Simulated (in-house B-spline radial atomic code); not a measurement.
# Au⁷¹⁺: ionisation energy by several methods

Wanted: one ionisation energy, Au⁷¹⁺ to configuration [He] 2s2 2p3, up the ladder of functionals.

Program: in-house B-spline radial atomic code version 1. Level of theory: non-relativistic, several functionals, spin-polarised, exact exchange averaged over the configuration; spherical all-electron atom at the radial basis limit. These are calculated values, not measurements, unless marked.

**1. The atom as given**

- element: gold (Z = 79)
- charge: +71
- electrons: 8
- configuration: [He] 2s2 2p4
- nucleus: point

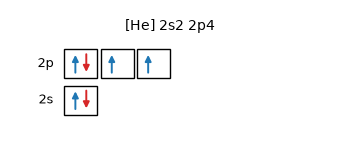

Outer shells as boxes.

Where spins are not typed, each open shell is filled with up spins first.

**2. LC-ωPBE, a range-separated hybrid**

The run's settings:

```ini
Z = 79
electrons = 8.0
configuration = [He] 2s2 2p4
hamiltonian = nr
method = lc_wpbe
spin_polarised = True
exact_exchange = averaged over the configuration
```

Started as:

```console
python run_scf.py task.json out
```

The settings of every run stand in task.json; they run in order.

The program writes no log. Results of the run, from its result record (rounded, main fields):

```text
status: converged
scf [iteration, energy, orbital gradient]:
  - [1, -10468.2175342, 11.2]
  - [2, -10481.3162617, 0.205]
  - [3, -10481.3252314, 0.0991]
  - [4, -10481.3273299, 0.0478]
  - [5, -10481.3279697, 0.00168]
  - [6, -10481.3279704, 4.89e-06]
  - [7, -10481.3279704, 4.56e-09]
energy [hartree]: {"total": -10481.3279704, "kinetic": 10481.0240909, "nuclear": -21394.9749258, "coulomb": 540.717270687, "exact_exchange": -1.57929952817, "xc": -106.515106732}
orbitals [hartree, bohr; first row names the columns]:
  - ["name", "occ", "eps", "<r>", "<r^2>", "<1/r>", "r_max", "density_at_nucleus", "spin_orbit_zeta"]
  - ["1s up", 1.0, -2950.1947, 0.019138, 0.00048914, 78.525, 0.012711, 155110.0, "-"]
  - ["1s down", 1.0, -2949.0296, 0.019131, 0.00048879, 78.546, 0.012709, 155190.0, "-"]
  - ["2s up", 1.0, -687.2644, 0.078633, 0.0072222, 18.995, 0.068084, 18129.0, "-"]
  - ["2s down", 1.0, -685.36315, 0.078735, 0.0072411, 18.962, 0.068141, 18059.0, "-"]
  - ["2p up", 3.0, -675.95346, 0.066212, 0.005278, 18.954, 0.052636, "-", 37.988]
  - ["2p down", 1.0, -673.64479, 0.066308, 0.0052947, 18.933, 0.052691, "-", 37.911]
sum_r [bohr^k]: {"-1": 270.8225, "1": 0.4605815, "2": 0.03657007}
density_at_nucleus [bohr^-3]: 346494.4
spin_density_at_nucleus [bohr^-3]: -12.308
mass_velocity [hartree]: -3064.875
darwin [hartree]: 2289.675
radius_at_0.001 [bohr]: 0.3013
radius_enclosing_fraction [bohr]: {"0.5": 0.05483, "0.9": 0.1048, "0.99": 0.1547}
slater [hartree]:
  F0(2s up,2s up): 11.478
  F0(2s up,2s down): 11.471
  F0(2s up,2p up): 12.33
  G1(2s up,2p up): 6.795
  F0(2s up,2p down): 12.323
  F0(2s down,2s down): 11.463
  F0(2s down,2p up): 12.321
  F0(2s down,2p down): 12.314
  G1(2s down,2p down): 6.7896
  F0(2p up,2p up): 13.726
  F2(2p up,2p up): 6.6132
  F0(2p up,2p down): 13.717
  F2(2p up,2p down): 6.6072
  F0(2p down,2p down): 13.707
  F2(2p down,2p down): 6.6013
ionisation_energy [hartree]: 679.389965
```

It took 0.18 s on 1 thread, shared host.

The run also solves the next ion with the same method; the record keeps the difference, ionisation_energy. radius_at_0.001 is where the density falls to 0.001 electrons per bohr³.

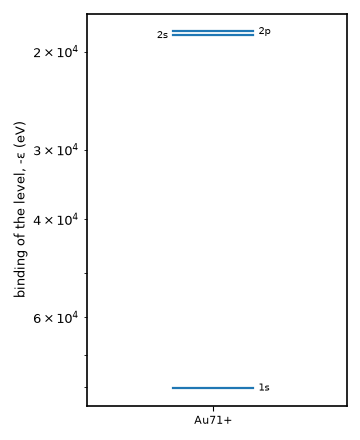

Orbital energies of this run on a logarithmic scale (up spins).

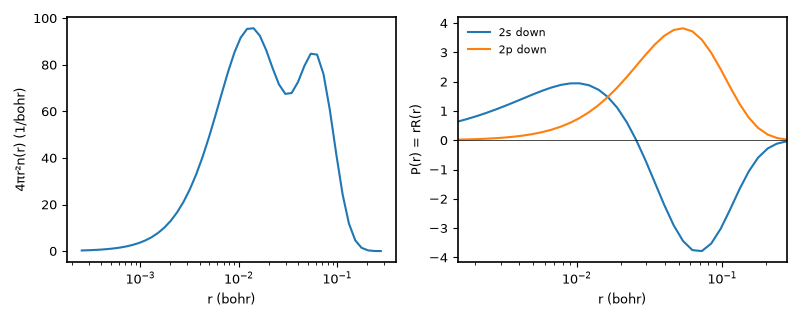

Radial density (left) and the radial functions of 2s down, 2p down (right).

On the record's full grid the radial density has clear maxima near r = 0.014, 0.054 bohr.

X-ray form factor of the spherical density:

| sinθ/λ (1/Å) | f (electrons) |
| --- | --- |
| 0 | 8.000 |
| 0.1 | 7.997 |
| 0.2 | 7.989 |
| 0.3 | 7.976 |
| 0.4 | 7.957 |
| 0.6 | 7.904 |
| 0.8 | 7.830 |
| 1 | 7.737 |
| 1.4 | 7.495 |
| 1.8 | 7.189 |
| 2.5 | 6.535 |
| 4 | 4.925 |
| 6 | 3.100 |

**3. TPSSh, a global hybrid**

The settings differ from step 2 so:

```diff
@@ -4,3 +4,3 @@
 hamiltonian = nr
-method = lc_wpbe
+method = tpssh
 spin_polarised = True
```

Main fields:

```text
status: converged
iterations: 5
energy [hartree]: {"total": -10482.2133829, "kinetic": 10481.9030272, "nuclear": -21395.8700873, "coulomb": 540.281856738, "exact_exchange": -10.23140507, "xc": -98.2967744378}
orbitals [hartree, bohr; first row names the columns]:
  - ["name", "occ", "eps", "<r>"]
  - ["1s up", 1.0, -2953.5347, 0.019134]
  - ["1s down", 1.0, -2952.1281, 0.019126]
  - ["2s up", 1.0, -688.15988, 0.0786]
  - ["2s down", 1.0, -685.9081, 0.078718]
  - ["2p up", 3.0, -676.53642, 0.066216]
  - ["2p down", 1.0, -674.04816, 0.066321]
sum_r [bohr^k]: {"-1": 270.8338, "1": 0.4605456, "2": 0.03656109}
ionisation_energy [hartree]: 679.295766
```

Wall time 0.07 s (1 thread, shared host).

Meta-GGA runs start from a PBE run whose iterations are not counted.

**4. HSE06, a range-separated hybrid**

The settings differ from step 3 so:

```diff
@@ -4,3 +4,3 @@
 hamiltonian = nr
-method = tpssh
+method = hse06
 spin_polarised = True
```

Main fields:

```text
status: converged
iterations: 7
energy [hartree]: {"total": -10481.6138438, "kinetic": 10481.3111287, "nuclear": -21395.2777287, "coulomb": 539.265122554, "exact_exchange": -25.468497279, "xc": -81.4438691221}
orbitals [hartree, bohr; first row names the columns]:
  - ["name", "occ", "eps", "<r>"]
  - ["1s up", 1.0, -2955.182, 0.019137]
  - ["1s down", 1.0, -2953.6932, 0.019128]
  - ["2s up", 1.0, -688.94555, 0.078608]
  - ["2s down", 1.0, -686.38923, 0.078735]
  - ["2p up", 3.0, -677.35128, 0.066212]
  - ["2p down", 1.0, -674.96068, 0.066306]
sum_r [bohr^k]: {"-1": 270.8263, "1": 0.4605499, "2": 0.0365626}
ionisation_energy [hartree]: 679.43498
```

Wall time 0.09 s (1 thread, shared host).

**5. Results**

| method | rung | total energy (hartree) | ΔSCF (eV) | −ε highest (eV) | ΔSCF less tabulated (eV) |
| --- | --- | --- | --- | --- | --- |
| TPSSh | global hybrid | -10482.2134 | 18484.6 | 18341.8 (2p down) | -305.4 |
| LC-ωPBE | range-separated hybrid | -10481.3280 | 18487.1 | 18330.8 (2p down) | -302.9 |
| HSE06 | range-separated hybrid | -10481.6138 | 18488.4 | 18366.6 (2p down) | -301.6 |

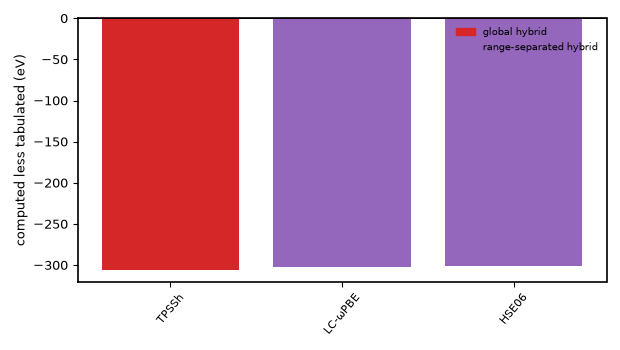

Error of each method against the tabulated value; one colour a rung.

**Reading.** Against the tabulated ionisation energy, 18790 ± 60 eV (tabulated theoretical; NIST Atomic Spectra Database), the best here is HSE06 (-301.6 eV) and the worst TPSSh (-305.4 eV, or 1.6 %). All methods miss on the same side by much the same amount, which points to something that they share. These runs lack relativity altogether, which can outweigh the gaps between the methods, so the nearest may be so by luck. These runs leave out relativity, which matters at this nuclear charge. Open shells are averaged (over orientations, and over spins where the run is restricted), while tables refer to the lowest levels.

What each method cost (CPU seconds, one thread, shared host; runs marked * also made radial tables):

| method | CPU time | miss (eV) |
| --- | --- | --- |
| TPSSh | 0.07 s | -305.4 |
| HSE06 | 0.09 s | -301.6 |
| LC-ωPBE* | 0.18 s | -302.9 |
